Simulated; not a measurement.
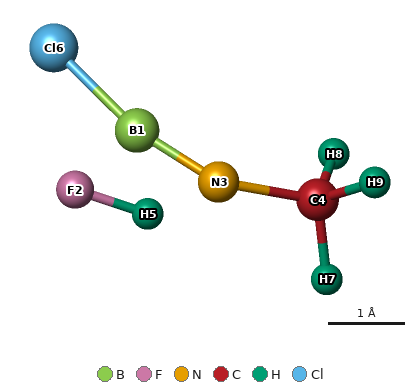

*The structure as given in the input (ball-and-stick view, seen at a tilt; atoms are numbered from 1 in the order of the input).*

**Geometry relaxation, with input and output: CH4BClFN**

The run: geometry relaxation of CH4BClFN. Method and program: RKS SPW92 (LDA)/def2-SVP.

Figures and captions count atoms from 1; the log counts them from 0 in places.

### Input
```yaml
crystal:
  periodic: [false, false, false]
  atoms:
    - {symbol: B, position_ang: [-0.915601, 0.659882, -0.550250]}
    - {symbol: F, position_ang: [-0.428544, 0.342304, -2.340606]}
    - {symbol: N, position_ang: [0.073909, -0.051042, -0.126528]}
    - {symbol: C, position_ang: [0.710293, -0.522393, 1.057939]}
    - {symbol: H, position_ang: [0.179927, -0.101482, -1.641477]}
    - {symbol: Cl, position_ang: [-2.303801, 1.647558, -0.534284]}
    - {symbol: H, position_ang: [1.745534, -0.172178, 1.101483]}
    - {symbol: H, position_ang: [0.200151, -0.187114, 1.965341]}
    - {symbol: H, position_ang: [0.738030, -1.615636, 1.068284]}
basis:
  gaussian: {orbitals: def2-SVP}
hamiltonian: {xc: lda}
relax: {f_tol: 0.03, max_steps: 60, escape_saddle: false}
```

Hardware: 4 threads of Arm Neoverse V1, 23 GiB of memory available, shared host.

Launched with:
```bash
dft run in.yaml --threads 4 --pin off --events-out ev --progress --plain --max-ram 9574MiB
```

### The program's output
```
Functional definition: SPW92
  name "SPW92"
  cite "Dirac, Proc. Camb. Phil. Soc. 26, 376 (1930) doi:10.1017/S0305004100016108"
  cite "Slater, Phys. Rev. 81, 385 (1951) doi:10.1103/PhysRev.81.385"
  cite "Perdew & Wang, Phys. Rev. B 45, 13244 (1992) doi:10.1103/PhysRevB.45.13244"
  exchange = slater_x
  correlation = pw_c
1059 factors; their error is unknown
mean field evaluation 1: about -18401.6771 eV, gradient 7.0e1 eV
mean field evaluation 2: about -18351.6316 eV, gradient 1.5e2 eV
mean field evaluation 4: about -18412.4415 eV, gradient 1.4e1 eV
mean field evaluation 8: about -18412.7692 eV, gradient 8.4e-2 eV
mean field evaluation 16: about -18412.7157 eV, gradient 2.9e-5 eV
mean field -18412.71565467 eV, -676.6548197220 hartree, gradient 2.9e-5 eV, S^2 0.000000; 0 other end points of the search recorded, 0 dependent functions left out
the calculation of the forces begins
reference -18412.71568334 eV, -676.6548207759 hartree; 24, 24 occupied and 70, 70 virtual orbitals, 1059 factors
relax step   1: F+E_penalty+E_count = -18412.71565467 eV  Δ(F+E_penalty+E_count) = +0.000e0 eV  max|allowed force component| = 9.799e-1 eV/Å  Δτ_max = 0.0000 Å  (27 SCF iters, accepted)
these checks for a lower state are left out or cut short: starts, cluster_reference, orbital_swaps, neighbouring_geometries, increment
1059 factors; their error is unknown
mean field -18412.76246381 eV, -676.6565399262 hartree, gradient 1.7e-5 eV, S^2 0.000000; 0 other end points of the search recorded, 0 dependent functions left out
[... from here on the field's lines of each further geometry are left out, up to the last ...]
relax step   2: F+E_penalty+E_count = -18412.76246381 eV  Δ(F+E_penalty+E_count) = -4.681e-2 eV  max|allowed force component| = 7.902e-1 eV/Å  Δτ_max = 0.0200 Å  (30 SCF iters, accepted)
relax step   3: F+E_penalty+E_count = -18412.93125535 eV  Δ(F+E_penalty+E_count) = -1.688e-1 eV  max|allowed force component| = 1.346e0 eV/Å  Δτ_max = 0.1407 Å  (36 SCF iters, accepted)
relax step   4: F+E_penalty+E_count = -18413.43734494 eV  Δ(F+E_penalty+E_count) = -5.061e-1 eV  max|allowed force component| = 3.379e0 eV/Å  Δτ_max = 0.1962 Å  (35 SCF iters, accepted)
relax step   5: F+E_penalty+E_count = -18414.35601157 eV  Δ(F+E_penalty+E_count) = -9.187e-1 eV  max|allowed force component| = 2.622e0 eV/Å  Δτ_max = 0.1975 Å  (36 SCF iters, accepted)
relax step   6: F+E_penalty+E_count = -18414.99857741 eV  Δ(F+E_penalty+E_count) = -6.426e-1 eV  max|allowed force component| = 2.323e0 eV/Å  Δτ_max = 0.1950 Å  (28 SCF iters, accepted)
relax step   7: F+E_penalty+E_count = -18415.48572382 eV  Δ(F+E_penalty+E_count) = -4.871e-1 eV  max|allowed force component| = 8.750e-1 eV/Å  Δτ_max = 0.2000 Å  (35 SCF iters, accepted)
relax step   8: F+E_penalty+E_count = -18415.67271963 eV  Δ(F+E_penalty+E_count) = -1.870e-1 eV  max|allowed force component| = 5.133e-1 eV/Å  Δτ_max = 0.1452 Å  (29 SCF iters, accepted)
relax step   9: F+E_penalty+E_count = -18415.79898374 eV  Δ(F+E_penalty+E_count) = -1.263e-1 eV  max|allowed force component| = 7.114e-1 eV/Å  Δτ_max = 0.1952 Å  (29 SCF iters, accepted)
relax step  10: F+E_penalty+E_count = -18415.83078989 eV  Δ(F+E_penalty+E_count) = -3.181e-2 eV  max|allowed force component| = 5.241e-1 eV/Å  Δτ_max = 0.0332 Å  (31 SCF iters, accepted)
relax step  11: F+E_penalty+E_count = -18415.85327228 eV  Δ(F+E_penalty+E_count) = -2.248e-2 eV  max|allowed force component| = 4.329e-1 eV/Å  Δτ_max = 0.0289 Å  (30 SCF iters, accepted)
relax step  12: F+E_penalty+E_count = -18415.88042281 eV  Δ(F+E_penalty+E_count) = -2.715e-2 eV  max|allowed force component| = 3.373e-1 eV/Å  Δτ_max = 0.0537 Å  (30 SCF iters, accepted)
relax step  13: F+E_penalty+E_count = -18415.91025328 eV  Δ(F+E_penalty+E_count) = -2.983e-2 eV  max|allowed force component| = 1.492e-1 eV/Å  Δτ_max = 0.0994 Å  (29 SCF iters, accepted)
relax step  14: F+E_penalty+E_count = -18415.94214190 eV  Δ(F+E_penalty+E_count) = -3.189e-2 eV  max|allowed force component| = 1.791e-1 eV/Å  Δτ_max = 0.1909 Å  (29 SCF iters, accepted)
relax step  15: F+E_penalty+E_count = -18415.94409498 eV  Δ(F+E_penalty+E_count) = -1.953e-3 eV  max|allowed force component| = 7.409e-2 eV/Å  Δτ_max = 0.0147 Å  (29 SCF iters, accepted)
the calculation of the forces begins
reference -18415.94464237 eV, -676.7734828314 hartree; 24, 24 occupied and 70, 70 virtual orbitals, 1059 factors
relax step  16: F+E_penalty+E_count = -18415.94461285 eV  Δ(F+E_penalty+E_count) = -5.179e-4 eV  max|allowed force component| = 1.800e-2 eV/Å  Δτ_max = 0.0075 Å  (30 SCF iters, accepted)
1059 factors; their error is unknown
mean field evaluation 128: about -18415.9446 eV, gradient 2.2e-5 eV
```

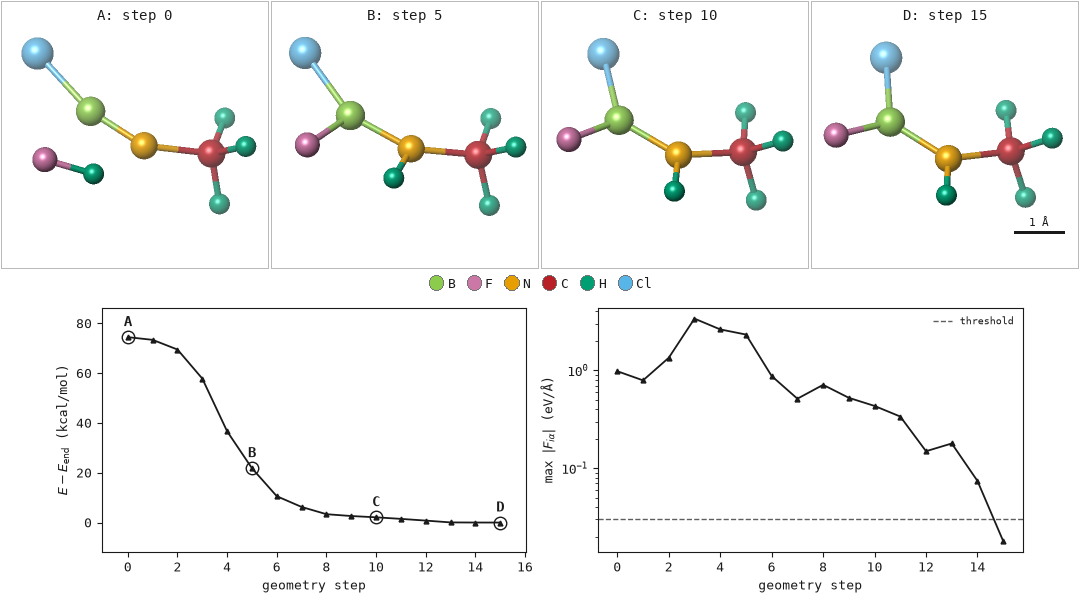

*Frames of the relaxation (ball-and-stick view, seen at a tilt) above the curves, on which the letters mark them (the first geometry is step 0 here and step 1 in the log).*

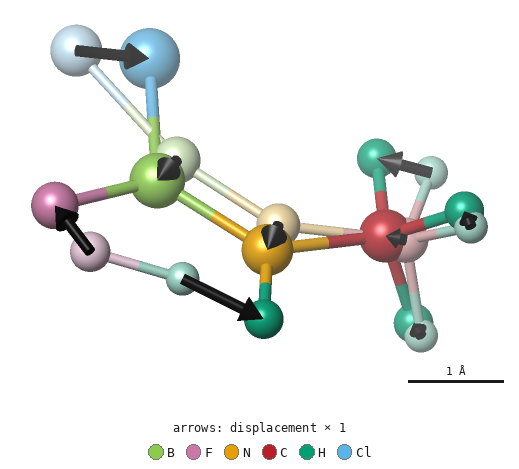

*Start (faint) and end (solid) with the displacements as black arrows, at true length (ball-and-stick view, seen at a tilt). The two geometries are laid on each other by the best rigid fit.*

The atom that moves furthest after the best rigid fit is H5 (0.96 Å). Largest moves by element: H 0.96 Å, Cl 0.82 Å, F 0.69 Å, B 0.42 Å, N 0.41 Å, C 0.22 Å. Distances before and after: F2–H5 1.028 → 2.522 Å, B1–F2 1.882 → 1.327 Å, N3–H5 1.519 → 1.026 Å, B1–N3 1.290 → 1.390 Å. New bonds form: B1–F2 (1.88 → 1.33 Å), N3–H5 (1.52 → 1.03 Å). Bonds break: F2–H5 (1.03 → 2.52 Å). Among the angles that change: N3–B1–Cl6 160.3° → 121.4°, B1–N3–C4 142.9° → 127.5°, N3–C4–H8 112.3° → 108.8°. Over 15 geometry steps the energy falls by 74.5 kcal/mol. Largest force component: 0.98 eV/Å at the start, 0.018 eV/Å at the end. (Atoms are counted from 1 in the order of the input.)

```
mean field -18415.94461285 eV, -676.7734817467 hartree, gradient 2.2e-5 eV, S^2 0.000000; 1 other end points of the search recorded, 0 dependent functions left out
the calculation of the forces begins
reference -18415.94464237 eV, -676.7734828314 hartree; 24, 24 occupied and 70, 70 virtual orbitals, 1059 factors
Total energy: -18415.94464237 eV, -676.7734828314 hartree
Atom 0 at    -0.720683     0.532818    -1.051079 Å, force     0.009966    -0.006324     0.006336 eV/Å
Atom 1 at    -0.783594     0.609315    -2.374713 Å, force    -0.002927     0.001841    -0.001117 eV/Å
Atom 2 at     0.293748    -0.196548    -0.440829 Å, force    -0.017998     0.013676     0.002036 eV/Å
Atom 3 at     0.511214    -0.383361     0.960838 Å, force     0.013335    -0.010729    -0.002283 eV/Å
Atom 4 at     0.965111    -0.653519    -1.067372 Å, force     0.007103    -0.005498    -0.005828 eV/Å
Atom 5 at    -1.946391     1.373470    -0.102109 Å, force    -0.001471     0.000467    -0.001891 eV/Å
Atom 6 at     1.496366     0.015391     1.295008 Å, force    -0.000195    -0.000123     0.001825 eV/Å
Atom 7 at    -0.279145     0.158071     1.521082 Å, force    -0.007614     0.005357    -0.001015 eV/Å
Atom 8 at     0.463272    -1.455740     1.259076 Å, force    -0.000199     0.001334     0.001938 eV/Å
Dipole moment:     0.438131    -0.313798     0.223046 e Å
```

### Trajectory as extended XYZ (Å, eV, eV/Å), 12 of the 16 frames kept, from step=1 to step=16
```
9
Properties=species:S:1:pos:R:3:forces:R:3 step=1 energy=-18412.71565
B    -0.9156    0.6599   -0.5503   -0.3641   0.2726  -0.8640
F    -0.4285    0.3423   -2.3406   -0.4595   0.3271   0.0177
N     0.0739   -0.0510   -0.1265    0.6070  -0.4399   0.6161
C     0.7103   -0.5224    1.0579   -0.5037   0.3727  -0.9799
H     0.1799   -0.1015   -1.6415    0.3256  -0.2396   0.4728
Cl   -2.3038    1.6476   -0.5343   -0.0538   0.0372   0.0359
H     1.7455   -0.1722    1.1015    0.6323   0.1564   0.0800
H     0.2002   -0.1871    1.9653   -0.2536   0.1649   0.5587
H     0.7380   -1.6156    1.0683    0.0698  -0.6516   0.0626
9
Properties=species:S:1:pos:R:3:forces:R:3 step=2 energy=-18412.76246
B    -0.9189    0.6625   -0.5640   -0.0131   0.0218  -0.7902
F    -0.4408    0.3513   -2.3279   -0.4452   0.3147   0.1159
N     0.0741   -0.0511   -0.1250    0.2493  -0.1813   0.2834
C     0.7101   -0.5222    1.0537   -0.2315   0.1718  -0.4784
H     0.1801   -0.1018   -1.6311    0.3273  -0.2407   0.5189
Cl   -2.3083    1.6506   -0.5536   -0.0627   0.0431   0.0792
H     1.7603   -0.1732    1.1018    0.1968   0.0346   0.0457
H     0.1999   -0.1868    1.9774   -0.0547   0.0344   0.1846
H     0.7434   -1.6293    1.0687    0.0338  -0.1984   0.0408
9
Properties=species:S:1:pos:R:3:forces:R:3 step=4 energy=-18413.43734
B    -0.9012    0.6529   -0.7663   -0.4006   0.2649   0.9912
F    -0.6355    0.4884   -2.0924   -0.5326   0.4393  -3.3786
N     0.1012   -0.0689   -0.1766   -0.5765   0.4449  -2.3498
C     0.7008   -0.5146    0.9910    1.3471  -0.9815   1.8366
H     0.2738   -0.1699   -1.4109    1.7409  -1.2914   3.3029
Cl   -2.3080    1.6479   -0.6774   -0.5738   0.3873   1.1205
H     1.8099   -0.1852    1.0930   -1.1470  -0.2036  -0.1564
H     0.1939   -0.1785    1.9771    0.3395  -0.2138  -1.2359
H     0.7651   -1.6722    1.0625   -0.1970   1.1539  -0.1306
9
Properties=species:S:1:pos:R:3:forces:R:3 step=5 energy=-18414.35601
B    -0.9079    0.6581   -0.8092   -0.6137   0.4267   0.3775
F    -0.6999    0.5355   -2.1202   -0.0942   0.1167  -2.6221
N     0.1096   -0.0740   -0.2188   -1.0393   0.7384  -0.3258
C     0.7061   -0.5179    0.9693    1.0925  -0.7964   1.4352
H     0.3520   -0.2277   -1.2390    2.0575  -1.4806   1.3014
Cl   -2.3199    1.6547   -0.6630   -0.4865   0.3192   1.3950
H     1.8027   -0.1888    1.0857   -0.9304  -0.1191  -0.2072
H     0.1930   -0.1759    1.9389    0.2139  -0.1278  -1.1660
H     0.7642   -1.6641    1.0563   -0.1998   0.9229  -0.1881
9
Properties=species:S:1:pos:R:3:forces:R:3 step=6 energy=-18414.99858
B    -0.9204    0.6672   -0.8275   -0.0274   0.0632  -2.3230
F    -0.7392    0.5660   -2.2145   -0.1942   0.1184   0.9687
N     0.1039   -0.0697   -0.2394   -1.2902   0.8785   1.8839
C     0.7100   -0.5206    0.9714    0.0151  -0.0152   0.1312
H     0.4774   -0.3181   -1.1202    1.8145  -1.2596  -1.3181
Cl   -2.3329    1.6611   -0.5737    0.0604  -0.0628   1.0943
H     1.7720   -0.1849    1.0743   -0.1466   0.0913  -0.1029
H     0.1806   -0.1650    1.8834   -0.0978   0.0738  -0.2310
H     0.7486   -1.6360    1.0461   -0.1338   0.1123  -0.1032
9
Properties=species:S:1:pos:R:3:forces:R:3 step=8 energy=-18415.67272
B    -0.8825    0.6395   -0.9188    0.1299  -0.0577  -0.4048
F    -0.8366    0.6364   -2.2594   -0.1195   0.0735   0.0320
N     0.1570   -0.1057   -0.3417   -0.4336   0.2969   0.3154
C     0.6607   -0.4853    0.9449   -0.2922   0.2011  -0.0234
H     0.7129   -0.4827   -1.1081    0.2849  -0.1964  -0.2637
Cl   -2.2273    1.5808   -0.2553    0.5133  -0.3780   0.3783
H     1.7025   -0.1197    1.0961   -0.0091  -0.0472   0.0314
H     0.0512   -0.0706    1.7739   -0.1158   0.0838  -0.1004
H     0.6622   -1.5929    1.0682    0.0421   0.0239   0.0351
9
Properties=species:S:1:pos:R:3:forces:R:3 step=9 energy=-18415.79898
B    -0.8525    0.6230   -0.9411   -0.2854   0.1816  -0.6817
F    -0.8577    0.6486   -2.2937   -0.2618   0.1860   0.7114
N     0.1839   -0.1223   -0.3917    0.1994  -0.1386   0.2859
C     0.6288   -0.4630    0.9335   -0.2042   0.1576  -0.1724
H     0.7660   -0.5184   -1.1457   -0.0271   0.0125   0.1732
Cl   -2.1436    1.5170   -0.0909    0.6817  -0.4714  -0.1450
H     1.6669   -0.1014    1.1191   -0.0428   0.0040   0.0308
H    -0.0227   -0.0171    1.7190   -0.0387   0.0309  -0.2289
H     0.6309   -1.5665    1.0914   -0.0211   0.0374   0.0267
9
Properties=species:S:1:pos:R:3:forces:R:3 step=11 energy=-18415.85327
B    -0.8408    0.6133   -0.9521   -0.1786   0.1293  -0.4144
F    -0.8748    0.6638   -2.2929   -0.1686   0.1131   0.3739
N     0.1966   -0.1313   -0.4052    0.1652  -0.1198   0.1330
C     0.6155   -0.4532    0.9268   -0.0683   0.0539  -0.0526
H     0.7914   -0.5377   -1.1412   -0.0249   0.0163   0.0946
Cl   -2.1029    1.4867   -0.0635    0.4329  -0.3035  -0.0201
H     1.6491   -0.0897    1.1319   -0.0254   0.0056   0.0200
H    -0.0479    0.0016    1.6918   -0.1170   0.0851  -0.1525
H     0.6138   -1.5536    1.1043   -0.0153   0.0200   0.0182
9
Properties=species:S:1:pos:R:3:forces:R:3 step=12 energy=-18415.88042
B    -0.8214    0.6002   -0.9689   -0.1446   0.1048  -0.2836
F    -0.8652    0.6585   -2.3040   -0.1092   0.0736   0.2062
N     0.2129   -0.1422   -0.4129    0.1227  -0.0889   0.0978
C     0.5995   -0.4425    0.9328   -0.0544   0.0429  -0.0418
H     0.8206   -0.5570   -1.1321   -0.0128   0.0080   0.0680
Cl   -2.0769    1.4679   -0.0732    0.3373  -0.2379   0.0438
H     1.6264   -0.0739    1.1604   -0.0198   0.0027   0.0174
H    -0.0871    0.0282    1.6665   -0.1090   0.0792  -0.1241
H     0.5910   -1.5392    1.1313   -0.0102   0.0156   0.0164
9
Properties=species:S:1:pos:R:3:forces:R:3 step=13 energy=-18415.91025
B    -0.7817    0.5739   -1.0161    0.0469  -0.0311  -0.0638
F    -0.8139    0.6268   -2.3459   -0.0570   0.0390   0.0307
N     0.2395   -0.1596   -0.4188    0.1174  -0.0838   0.0627
C     0.5610   -0.4170    0.9551   -0.0796   0.0619  -0.0618
H     0.8800   -0.5959   -1.0966   -0.0590   0.0399   0.0759
Cl   -2.0346    1.4372   -0.1288    0.1380  -0.0999   0.1153
H     1.5749   -0.0392    1.2251   -0.0330  -0.0011  -0.0058
H    -0.1652    0.0800    1.6334   -0.0642   0.0490  -0.1492
H     0.5400   -1.5062    1.1924   -0.0096   0.0261  -0.0040
9
Properties=species:S:1:pos:R:3:forces:R:3 step=15 energy=-18415.94409
B    -0.7232    0.5259   -1.0522    0.0540   0.0741   0.0016
F    -0.7800    0.6090   -2.3754   -0.0195  -0.0262  -0.0224
N     0.2941   -0.1980   -0.4412    0.0166  -0.0399   0.0242
C     0.5112   -0.3835    0.9610   -0.0336   0.0100   0.0113
H     0.9678   -0.6533   -1.0670   -0.0039   0.0004  -0.0013
Cl   -1.9430    1.3775   -0.1065   -0.0233  -0.0162   0.0110
H     1.4930    0.0191    1.3006    0.0069  -0.0022  -0.0208
H    -0.2826    0.1575    1.5170   -0.0050   0.0060   0.0079
H     0.4625   -1.4545    1.2637    0.0079  -0.0059  -0.0115
9
Properties=species:S:1:pos:R:3:forces:R:3 step=16 energy=-18415.94461
B    -0.7207    0.5328   -1.0511    0.0100  -0.0063   0.0063
F    -0.7836    0.6093   -2.3747   -0.0029   0.0018  -0.0011
N     0.2937   -0.1965   -0.4408   -0.0180   0.0137   0.0020
C     0.5112   -0.3834    0.9608    0.0133  -0.0107  -0.0023
H     0.9651   -0.6535   -1.0674    0.0071  -0.0055  -0.0058
Cl   -1.9464    1.3735   -0.1021   -0.0015   0.0005  -0.0019
H     1.4964    0.0154    1.2950   -0.0002  -0.0001   0.0018
H    -0.2791    0.1581    1.5211   -0.0076   0.0054  -0.0010
H     0.4633   -1.4557    1.2591   -0.0002   0.0013   0.0019
```

### Results in brief

| quantity | value |
| --- | --- |
| outcome | converged |
| total energy | −18415.9446 eV |
| SCF solution under orbital rotations | stable |
| largest force (length of the vector) at the end | 0.023 eV/Å |
| dipole moment | 2.80 D |
| wall time | 15 s (CPU time 51 s) |
| peak memory | 0.49 GiB |
